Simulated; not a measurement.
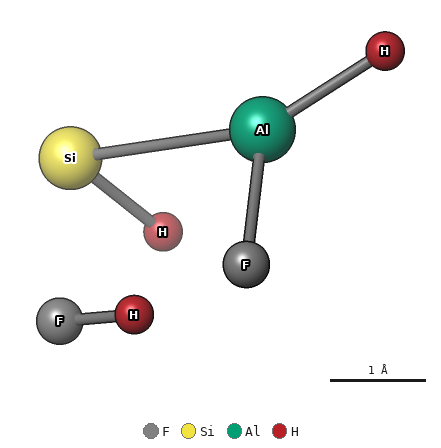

*The structure as given in the input (ball-and-stick view, seen at a tilt). Sticks mark near contacts.*

Bond lengths as drawn: Al–F 1.74 Å, Al–H 1.59 Å, Al–Si 2.47 Å, F–H 0.99 Å and H–Si 1.54 Å.

## AlSiH3F2: single-point calculation

The run: single-point calculation of AlSiH3F2. Method and program: RKS PBE-D4/def2-TZVPP.

The geometry comes from this level: PBE0-D4/def2-TZVP.

Input
```yaml
crystal:
  periodic: [false, false, false]
  atoms:
    - {symbol: F, position_ang: [1.956545, -1.376258, -0.516197]}
    - {symbol: Si, position_ang: [1.380779, 0.621195, -0.778781]}
    - {symbol: F, position_ang: [-0.272987, -2.050313, -0.065139]}
    - {symbol: Al, position_ang: [-0.803001, -0.398335, -0.227639]}
    - {symbol: H, position_ang: [1.470150, 0.773233, 0.746142]}
    - {symbol: H, position_ang: [1.113870, -1.845591, -0.304237]}
    - {symbol: H, position_ang: [-2.367703, -0.281223, 0.016095]}
basis:
  gaussian: {orbitals: def2-TZVPP}
hamiltonian: {xc: pbe, dispersion: d4}
```

Run on 2 threads of Arm Neoverse V2, 23 GiB of memory available, shared host.

Command:
```bash
dft run in.yaml --threads 2 --pin off --events-out ev --progress --plain --max-ram 4352MiB
```

The program's output
```
Functional definition: PBE
  name "PBE"
  cite "Perdew, Burke & Ernzerhof, Phys. Rev. Lett. 77, 3865 (1996) doi:10.1103/PhysRevLett.77.3865"
  parent pbe
  parameter kappa = 0.804
  parameter beta = 0.06672455060314922
  exchange = pbe_x(kappa = kappa, mu = beta*pi^2/3)
  correlation = pbe_c(beta = beta)
1046 factors; their error is unknown
mean field evaluation 1: about -19944.2203 eV, gradient 4.6e1 eV
mean field evaluation 2: about -19935.1680 eV, gradient 9.2e1 eV
mean field evaluation 4: about -19947.6626 eV, gradient 4.7e0 eV
mean field evaluation 8: about -19947.6950 eV, gradient 1.5e-1 eV
mean field evaluation 16: about -19947.6726 eV, gradient 7.9e-5 eV
mean field -19947.67256619 eV, -733.0634457894 hartree, gradient 8.9e-5 eV, S^2 0.000000; 0 other end points of the search recorded, 0 dependent functions left out
reference -19947.67260702 eV, -733.0634472898 hartree; 24, 24 occupied and 164, 164 virtual orbitals, 1046 factors
Total energy: -19947.80824393 eV, -733.0684318544 hartree
```

Key numbers

| quantity | value |
| --- | --- |
| outcome | converged |
| total energy | −19947.8082 eV |
| mean-field energy | −19947.6726 eV |
| dispersion energy | −0.1356 eV |
| SCF solution under orbital rotations | stable |
| wall time | 2 s (CPU time 3.8 s) |
| peak memory | 0.2 GiB |
